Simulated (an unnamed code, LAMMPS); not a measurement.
**A vacancy of Si at several sites of glassy Ca3Al2Si3O12 (120 atoms)**

At which site of glassy Ca3Al2Si3O12 (120 atoms) does a vacancy of Si cost least, and what about the site decides it?

Program: the unnamed code. Level of theory: Kohn-Sham DFT, PBE, PAW (set soft_2), plane waves. Results are calculated unless marked as measured.

### Step 1. The structure

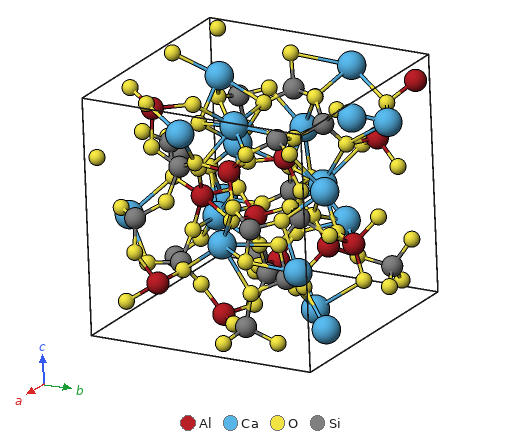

Start, viewed slightly off an axis; aluminium red, calcium blue, oxygen yellow, silicon grey. Bonds to atoms that aren't drawn are left out. Some periodic images of atoms are drawn too.

The cell holds 120 atoms: 12 Al, 18 Ca, 72 O and 18 Si. Cell: a = 11.667 Å, b = 11.667 Å, c = 11.667 Å, α = 90.0°, β = 90.0°, γ = 90.0°. 120 atoms (12 Al, 18 Ca, 72 O, 18 Si) placed at random at 2.84 g/cm³, melted at 4500 K for 20 ps at fixed volume with the Morse and Coulomb pair potential with partial charges (Pedone, Malavasi, Menziani, Cormack and Segre, J. Phys. Chem. B 110, 11780 (2006)). Quenched from 4500 K to 300 K at 10 K/ps and fixed volume, held 20 ps at zero pressure.

Limits known from the start: The quench rate of 10 K/ps is many orders above laboratory rates, so the cell is likely richer in defects and strain than a real sample. The starting topology of bonds comes from the classical model, and needn't be the one that DFT or experiment would give. Only the Γ point is sampled, in a cell whose shortest periodic width is 12 Å.

### Step 2. Single point at the start

A single point comes first, to see the forces before anything moves.

File input.yaml:

```yaml
crystal:
  lattice:
    - [11.66705, 0.0, 0.0]
    - [0.0, 11.66705, 0.0]
    - [0.0, 0.0, 11.66705]
  atoms:
    - { symbol: Al, position: [0.1587, 0.84499, 0.67821] }
    - { symbol: Al, position: [0.41317, 0.87024, 0.32129] }
    - { symbol: Al, position: [0.01768, 0.9463, 0.88815] }
    - { symbol: Al, position: [0.609, 0.30006, 0.50296] }
    - { symbol: Al, position: [0.78102, 0.18942, 0.91187] }
    - { symbol: Al, position: [0.17157, 0.37637, 0.09486] }
    - { symbol: Al, position: [0.81923, 0.55368, 0.71414] }
    - { symbol: Al, position: [0.25074, 0.65532, 0.22483] }
    - { symbol: Al, position: [0.64338, 0.39849, 0.03091] }
    - { symbol: Al, position: [0.51158, 0.48332, 0.41166] }
    - { symbol: Al, position: [0.61205, 0.68845, 0.72207] }
    - { symbol: Al, position: [0.9646, 0.29413, 0.25468] }
    - { symbol: Ca, position: [0.27867, 0.65801, 0.49569] }
    - { symbol: Ca, position: [0.57596, 0.9823, 0.92452] }
    - { symbol: Ca, position: [0.31394, 0.9894, 0.81873] }
    - { symbol: Ca, position: [0.46975, 0.71634, 0.0429] }
    - { symbol: Ca, position: [0.02796, 0.43064, 0.61342] }
    - { symbol: Ca, position: [0.80718, 0.98284, 0.69285] }
    - { symbol: Ca, position: [0.31927, 0.2985, 0.62489] }
    - { symbol: Ca, position: [0.32442, 0.22886, 0.90081] }
    - { symbol: Ca, position: [0.83859, 0.98461, 0.1228] }
    - { symbol: Ca, position: [0.93005, 0.91926, 0.38445] }
    - { symbol: Ca, position: [0.97024, 0.4247, 0.9035] }
    - { symbol: Ca, position: [0.07124, 0.68713, 0.9299] }
    - { symbol: Ca, position: [0.01244, 0.59813, 0.24273] }
    - { symbol: Ca, position: [0.68742, 0.00833, 0.4049] }
    - { symbol: Ca, position: [0.53703, 0.41519, 0.79045] }
    - { symbol: Ca, position: [0.15693, 0.1247, 0.31114] }
    - { symbol: Ca, position: [0.83092, 0.51562, 0.4051] }
    - { symbol: Ca, position: [0.39264, 0.23436, 0.33542] }
    - { symbol: O, position: [0.31882, 0.37286, 0.12152] }
    - { symbol: O, position: [0.66731, 0.76756, 0.83692] }
    - { symbol: O, position: [0.32606, 0.74285, 0.32136] }
    - { symbol: O, position: [0.47196, 0.64922, 0.75331] }
    - { symbol: O, position: [0.2856, 0.14578, 0.49286] }
    - { symbol: O, position: [0.45533, 0.3728, 0.49631] }
    - { symbol: O, position: [0.39761, 0.02459, 0.63867] }
    - { symbol: O, position: [0.86029, 0.65896, 0.8167] }
    - { symbol: O, position: [0.81539, 0.63093, 0.2121] }
    - { symbol: O, position: [0.60832, 0.03568, 0.73232] }
    - { symbol: O, position: [0.0756, 0.93498, 0.23731] }
    - { symbol: O, position: [0.19058, 0.95393, 0.58544] }
    - { symbol: O, position: [0.77833, 0.85327, 0.26246] }
    - { symbol: O, position: [0.41244, 0.81634, 0.87849] }
    - { symbol: O, position: [0.2747, 0.63481, 0.857] }
    - { symbol: O, position: [0.03734, 0.05664, 0.97685] }
    - { symbol: O, position: [0.19859, 0.327, 0.33389] }
    - { symbol: O, position: [0.23949, 0.92206, 0.09128] }
    - { symbol: O, position: [0.01901, 0.44792, 0.40267] }
    - { symbol: O, position: [0.74562, 0.50321, 0.04075] }
    - { symbol: O, position: [0.55769, 0.13905, 0.54141] }
    - { symbol: O, position: [0.97354, 0.70697, 0.4107] }
    - { symbol: O, position: [0.64138, 0.29848, 0.14128] }
    - { symbol: O, position: [0.67163, 0.31126, 0.90994] }
    - { symbol: O, position: [0.74314, 0.11704, 0.23786] }
    - { symbol: O, position: [0.84376, 0.41425, 0.73869] }
    - { symbol: O, position: [0.0475, 0.38633, 0.1701] }
    - { symbol: O, position: [0.95034, 0.57595, 0.03875] }
    - { symbol: O, position: [0.66093, 0.31848, 0.63845] }
    - { symbol: O, position: [0.1268, 0.87561, 0.82009] }
    - { symbol: O, position: [0.299, 0.78555, 0.69012] }
    - { symbol: O, position: [0.2048, 0.46308, 0.51507] }
    - { symbol: O, position: [0.02522, 0.8523, 0.0354] }
    - { symbol: O, position: [0.79622, 0.73429, 0.01235] }
    - { symbol: O, position: [0.14543, 0.72632, 0.15816] }
    - { symbol: O, position: [0.99982, 0.05752, 0.75899] }
    - { symbol: O, position: [0.1927, 0.5551, 0.31877] }
    - { symbol: O, position: [0.30116, 0.41422, 0.80807] }
    - { symbol: O, position: [0.4574, 0.46225, 0.26948] }
    - { symbol: O, position: [0.65352, 0.4559, 0.43671] }
    - { symbol: O, position: [0.90582, 0.23814, 0.98149] }
    - { symbol: O, position: [0.4618, 0.20905, 0.7439] }
    - { symbol: O, position: [0.73564, 0.06359, 0.96459] }
    - { symbol: O, position: [0.80722, 0.195, 0.75857] }
    - { symbol: O, position: [0.61622, 0.75842, 0.59662] }
    - { symbol: O, position: [0.88927, 0.83035, 0.57449] }
    - { symbol: O, position: [0.89517, 0.61099, 0.59706] }
    - { symbol: O, position: [0.20937, 0.14994, 0.76225] }
    [... 36 atom lines left out ...]
    - { symbol: Si, position: [0.95657, 0.72262, 0.5445] }
    - { symbol: Si, position: [0.07644, 0.16477, 0.72386] }
    - { symbol: Si, position: [0.35097, 0.01048, 0.11448] }
    - { symbol: Si, position: [0.5818, 0.72743, 0.46621] }
    - { symbol: Si, position: [0.41412, 0.46737, 0.13731] }
    - { symbol: Si, position: [0.71608, 0.73594, 0.25634] }
kpoints:
  mp_grid: { grid: [1, 1, 1] }
hamiltonian:
  xc: pbe
scf:
  occupations: { method: gaussian, width: 0.025 }
output:
  forces: true
```

Launch:

```bash
$ dft run input.yaml --threads 4 --pin off --max-ram 8192MiB --backend cpu --events-out ev --progress --plain --runs-dir out
```

Numbers of over 12 decimals in the logs are rounded to 6 here.

What it wrote:

```text
Engine: dft, aarch64-unknown-linux-gnu
Pseudopotentials: kind: paw
Pseudopotential: Al, paw, valence charge 3, recommended cutoff 420 eV (normal), Al.paw
Pseudopotential: Ca, paw, valence charge 10, recommended cutoff 420 eV (normal), Ca.paw
Pseudopotential: O, paw, valence charge 6, recommended cutoff 420 eV (normal), O.paw
Pseudopotential: Si, paw, valence charge 4, recommended cutoff 420 eV (normal), Si.paw
[... 5 lines on functional and potentials left out ...]
Crystal: 120 atoms, lattice volume = 1588.119 Å³
Basis set: ecut = 420 eV, 31103 PW (Γ), exchange–correlation on 160×160×160 points (8 copies of the dense FFT grid, shifted against one another)
Bands: 480, of which v1, the nominal top of the filled ones, is band 360 counted from 1 (359 counted from 0)
Symmetry: 1 space group operations
Space group: P1 (ITA 1), of the structure as read, at distance tolerance 1.2e-4 Å
k-points: 1
[... 9 lines on functional and potentials left out ...]
Initial density: superposition of atomic densities (neutral atoms: chi_scale 0, normalization atom), corrected by the library's trained network
Initial wavefunctions: pseudopotential atomic-orbital guess
Functional: x = pbe(κ = 0.804, μ = 0.219515), c = pbe(β = 0.066725)
SCF iter   1: F=—  HF=-91612.468775 eV  |F-HF|=—  |Δ(HF+E_count)|=         —  Δρ=2.09e-3  dr2=9.20e-2  ethr=1.77e-3  ⟨swp⟩=7.0  Hψ=2236  notcnv=0  defer=90
preconditioner: auto → Resta (q_TF=auto, 2.391 Å⁻¹)  ε∞=3.5  [insulator: Δε(μ)=3.168 eV  Ē_g=15.371 eV  σ=0.025 eV  W_gap=1.00  n_scr=364 (ndim 8)  ℏωp=24.4 eV  f_vac=0.076  D(μ)=0.00/eV (n_scr^D=0)  ε∞_Penn≈3.5]
SCF iter   2: F=—  HF=-91612.464187 eV  |F-HF|=—  |Δ(HF+E_count)|=   4.59e-3  Δρ=1.15e-3  dr2=2.28e-2  ethr=1.28e-5  ⟨swp⟩=2.0  Hψ=891  notcnv=0  defer=115
SCF iter   3: F=—  HF=-91612.466803 eV  |F-HF|=—  |Δ(HF+E_count)|=   2.62e-3  Δρ=4.89e-4  dr2=6.60e-3  ethr=3.16e-6  ⟨swp⟩=2.0  Hψ=592  notcnv=0  defer=52
automatic band count: iteration 3 solves 417 bands in place of 480: the levels show a gap, and the empty bands left out lie too high to hold charge; the band table lists the bands solved (type scf.n_extra_bands for more)
SCF iter   4: F=—  HF=-91612.467447 eV  |F-HF|=—  |Δ(HF+E_count)|=   6.44e-4  Δρ=1.52e-4  dr2=4.91e-4  ethr=9.17e-7  ⟨swp⟩=2.0  Hψ=586  notcnv=0  defer=52
SCF iter   5: F=—  HF=-91612.467490 eV  |F-HF|=—  |Δ(HF+E_count)|=   4.32e-5  Δρ=9.24e-5  dr2=1.31e-4  ethr=6.82e-8  ⟨swp⟩=2.0  Hψ=596  notcnv=0  defer=52
SCF iter   6: F=—  HF=-91612.467531 eV  |F-HF|=—  |Δ(HF+E_count)|=   4.04e-5  Δρ=4.26e-5  dr2=2.54e-5  ethr=1.83e-8  ⟨swp⟩=3.0  Hψ=630  notcnv=0  defer=52
SCF iter   7: F=—  HF=-91612.467573 eV  |F-HF|=—  |Δ(HF+E_count)|=   4.22e-5  Δρ=1.22e-5  dr2=2.33e-6  ethr=3.52e-9  ⟨swp⟩=2.0  Hψ=776  notcnv=0  defer=52
SCF iter   8: F=—  HF=-91612.467575 eV  |F-HF|=—  |Δ(HF+E_count)|=   1.89e-6  Δρ=9.06e-6  dr2=1.12e-6  ethr=3.24e-10  ⟨swp⟩=2.0  Hψ=651  notcnv=0  defer=52
SCF iter   9: F=-91612.467575 eV  HF=-91612.467575 eV  |F-HF|=3.89e-8  |Δ(HF+E_count)|=   3.53e-8  Δρ=1.89e-6  dr2=5.92e-8  ethr=1.39e-11  ⟨swp⟩=3.0  Hψ=1433  notcnv=0
SCF 1 converged in 9 iterations: F = -91612.467575 eV  dr2 = 5.92e-8
  greatest PAW one-centre occupation: 0.995 electrons in one spin orbital (limit 2), on the Ca atom at site 24 (counted from 0), in its partial waves of l = 0
SCF converged after 9 iterations
Free energy (F): -91612.467575 eV
Harris-Foulkes:  -91612.467575 eV  (|F-HF|=3.89e-8)
Internal energy: -91612.467575 eV  (E = F + TS)
E sigma→0 (E₀):  -91612.467575 eV
Fermi energy:    7.079389 eV
--- Per-component energies (eV) ---
  E_band       = -3799.578556
  E_kinetic    = 18988.674679
  E_local      = -45925.583973  (includes V_loc(G=0)·N_el)
  E_nonlocal   = 5172.673650
  E_hartree    = 16515.116961
  E_xc         = -9352.310967
  E_vxc        = -11178.258418  (∫ρ·V_xc dr)
  E_paw        = -41729.280297  (= ΣΔE_a)
  E_vpaw       = -3887.496649  (= ΣTr[D̂ρ^β])
  E_aug_tail   = 0.182470  (compensation charges beyond the density's cutoff)
  E_ewald      = -35281.940098
  E_smearing   = -0.000000  (= −TS)
  E_closure    = -0.000000  (closes the sum)
  Σ components = -91612.467575   (vs F -91612.467575, Δ=0.00e0)
--- Forces (eV/Å), atoms counted from 1 ---
  atom   1  Al    -0.80317682    -1.14583766    -0.78805248
  atom   2  Al    -0.52570069    -1.97511917     0.70178605
  atom   3  Al    -1.31123278     0.52383570    -0.90154704
  atom   4  Al    -1.64613113     0.66310817    -2.16599253
  atom   5  Al    -1.02069174     2.24390222    -0.89175351
  atom   6  Al     0.17419000    -1.79474457     0.12026337
  atom   7  Al     0.37795837     3.63626172     0.06904314
  atom   8  Al     2.63256119     0.77765366     2.11564576
  atom   9  Al     2.02708054    -2.09254512     1.30721862
  atom  10  Al     0.30367212     1.17645618    -0.96685000
  atom  11  Al    -0.57325998    -0.33989857     0.12726550
  atom  12  Al    -0.28336951    -0.59622683    -0.19406941
  atom  13  Ca     0.05051253     0.58334188    -0.03574234
  atom  14  Ca     0.27622665     0.06328510    -0.64497206
[...]
atom 119  Si     0.46656102     1.63130048     1.93146757
  atom 120  Si    -1.96398792    -3.08266651    -1.72754187
  max |Σ_I F_I| component: 1.94e-4 eV/Å
```

Wall time 17 s (4 threads of Arm Neoverse V2, shared host); peak memory 2.2 GiB.

The r.m.s. force at the start is 1.5 eV/Å.

### Step 3. Relaxation

With the cell held, the atoms are moved downhill towards a nearby minimum.

File input.yaml:

```yaml
crystal:
  lattice:
    - [11.66705, 0.0, 0.0]
    - [0.0, 11.66705, 0.0]
    - [0.0, 0.0, 11.66705]
  atoms:
    [... the 120 atom lines of step 2 ...]
kpoints:
  mp_grid: { grid: [1, 1, 1] }
hamiltonian:
  xc: pbe
scf:
  occupations: { method: gaussian, width: 0.025 }
output:
  forces: true
relax:
  f_tol: 0.05
  max_steps: 120
```

What it wrote:

```text
[...]
Crystal: 120 atoms, lattice volume = 1588.119 Å³
Basis set: ecut = 420 eV, 31103 PW (Γ), exchange–correlation on 160×160×160 points (8 copies of the dense FFT grid, shifted against one another)
Bands: 480, of which v1, the nominal top of the filled ones, is band 360 counted from 1 (359 counted from 0)
Symmetry: 1 space group operations
[...]
k-points: 1
[...]
SCF iter   1: F=—  HF=-91612.468776 eV  |F-HF|=—  |Δ(HF+E_count)|=         —  Δρ=2.09e-3  dr2=9.20e-2  ethr=1.77e-3  ⟨swp⟩=7.0  Hψ=2236  notcnv=0  defer=90
[...]
SCF iter   5: F=—  HF=-91612.467555 eV  |F-HF|=—  |Δ(HF+E_count)|=   4.92e-5  Δρ=9.27e-5  dr2=1.32e-4  ethr=6.82e-8  ⟨swp⟩=2.0  Hψ=704  notcnv=0  defer=115
SCF iter   6: F=-91612.467562 eV  HF=-91612.467571 eV  |F-HF|=9.28e-6  |Δ(HF+E_count)|=   1.63e-5  Δρ=4.18e-5  dr2=2.48e-5  ethr=8.68e-9  ⟨swp⟩=2.0  Hψ=1455  notcnv=0
SCF 1 converged in 6 iterations: F = -91612.467562 eV  dr2 = 2.48e-5
[...]
relax step   1: F+E_penalty+E_count = -91612.46756203 eV  Δ(F+E_penalty+E_count) = +0.000e0 eV  max|allowed force component| = 7.820e0 eV/Å  Δτ_max = 0.0000 Å  (6 SCF iters, dr2 threshold 6.25e-5 eV, accepted)
[...]
relax step   2: F+E_penalty+E_count = -91619.40140836 eV  Δ(F+E_penalty+E_count) = -6.934e0 eV  max|allowed force component| = 4.090e0 eV/Å  Δτ_max = 0.1971 Å  (7 SCF iters, dr2 threshold 1.00e-4 eV, accepted)
[...]
relax step   3: F+E_penalty+E_count = -91623.67874832 eV  Δ(F+E_penalty+E_count) = -4.277e0 eV  max|allowed force component| = 1.677e0 eV/Å  Δτ_max = 0.2000 Å  (7 SCF iters, dr2 threshold 1.00e-4 eV, accepted)
relax step   4: F+E_penalty+E_count = -91624.45041902 eV  Δ(F+E_penalty+E_count) = -7.717e-1 eV  max|allowed force component| = 7.436e-1 eV/Å  Δτ_max = 0.2000 Å  (7 SCF iters, dr2 threshold 1.00e-4 eV, accepted)
relax step   5: F+E_penalty+E_count = -91624.49282419 eV  Δ(F+E_penalty+E_count) = -4.241e-2 eV  max|allowed force component| = 6.020e-1 eV/Å  Δτ_max = 0.2000 Å  (7 SCF iters, dr2 threshold 9.30e-5 eV, accepted)
relax step   6: F+E_penalty+E_count = -91624.69815771 eV  Δ(F+E_penalty+E_count) = -2.053e-1 eV  max|allowed force component| = 3.005e-1 eV/Å  Δτ_max = 0.2000 Å  (7 SCF iters, dr2 threshold 7.13e-5 eV, accepted)
relax step   7: F+E_penalty+E_count = -91624.71889886 eV  Δ(F+E_penalty+E_count) = -2.074e-2 eV  max|allowed force component| = 1.588e-1 eV/Å  Δτ_max = 0.2000 Å  (7 SCF iters, dr2 threshold 2.25e-5 eV, accepted)
relax step   8: F+E_penalty+E_count = -91624.76182470 eV  Δ(F+E_penalty+E_count) = -4.293e-2 eV  max|allowed force component| = 1.708e-1 eV/Å  Δτ_max = 0.2000 Å  (7 SCF iters, dr2 threshold 6.29e-6 eV, accepted)
relax step   9: F+E_penalty+E_count = -91624.78501198 eV  Δ(F+E_penalty+E_count) = -2.319e-2 eV  max|allowed force component| = 1.167e-1 eV/Å  Δτ_max = 0.1740 Å  (7 SCF iters, dr2 threshold 8.15e-6 eV, accepted)
relax step  10: F+E_penalty+E_count = -91624.80290168 eV  Δ(F+E_penalty+E_count) = -1.789e-2 eV  max|allowed force component| = 1.061e-1 eV/Å  Δτ_max = 0.0858 Å  (7 SCF iters, dr2 threshold 6.36e-6 eV, accepted)
relax step  11: F+E_penalty+E_count = -91624.80585078 eV  Δ(F+E_penalty+E_count) = -2.949e-3 eV  max|allowed force component| = 8.838e-2 eV/Å  Δτ_max = 0.1204 Å  (7 SCF iters, dr2 threshold 5.26e-6 eV, accepted)
relax step  12: F+E_penalty+E_count = -91624.65489256 eV  Δ(F+E_penalty+E_count) = +1.510e-1 eV  max|allowed force component| = 7.529e-1 eV/Å  Δτ_max = 0.2000 Å  (7 SCF iters, dr2 threshold 5.42e-6 eV, rejected (line search))
[...]
relax step  13: F+E_penalty+E_count = -91624.81281569 eV  Δ(F+E_penalty+E_count) = -6.965e-3 eV  max|allowed force component| = 2.058e-2 eV/Å  Δτ_max = 0.0601 Å  (9 SCF iters, accepted)
SCF converged after 9 iterations
Free energy (F): -91624.812816 eV
[...]
Internal energy: -91624.812816 eV  (E = F + TS)
E sigma→0 (E₀):  -91624.812816 eV
Fermi energy:    6.861028 eV
[...]
Σ components = -91624.812816   (vs F -91624.812816, Δ=0.00e0)
--- Forces (eV/Å), atoms counted from 1 ---
  atom   1  Al    -0.00205536     0.00359279    -0.01199583
  atom   2  Al    -0.00552097     0.01471883    -0.00978554
  atom   3  Al     0.01433585    -0.00145669    -0.00556576
  atom   4  Al     0.01052244    -0.00349274    -0.00884971
[...]
atom 120  Si    -0.00940427     0.01366541     0.00207191
  max |Σ_I F_I| component: 3.50e-4 eV/Å
--- Relaxed structure (13 steps of the walk, 12 accepted, 0 SCFs on fresh bases) ---
  F+E_penalty+E_count = -91624.81281569 eV   max|allowed force component| = 2.058e-2 eV/Å
  atoms:
    - { symbol: Al, position: [0.157898, 0.826538, 0.664017] }
    - { symbol: Al, position: [0.412675, 0.876266, 0.318152] }
    - { symbol: Al, position: [0.00935208, 0.945709, 0.892560] }
    - { symbol: Al, position: [0.602597, 0.298724, 0.501533] }
[...]
- { symbol: Si, position: [0.714764, 0.743231, 0.256197] }
```

Run time: 3.1 min. Hardware: 4 threads; peak memory 2.2 GiB.

The relaxation converged after 13 steps, 12.3 eV below its start, with a largest force component of 0.021 eV/Å.

(Continued in part 2 of 3.)

[Logs are printed without paths, hosts, clocks, repeated set-up lines and the standing remarks that a program may print on its own settings, such as how far it seeks lower states.]

[Hosts, paths, dates, database ids (printed as entryN), source tags and the programs' standing remarks are cut or masked in the printed files.]
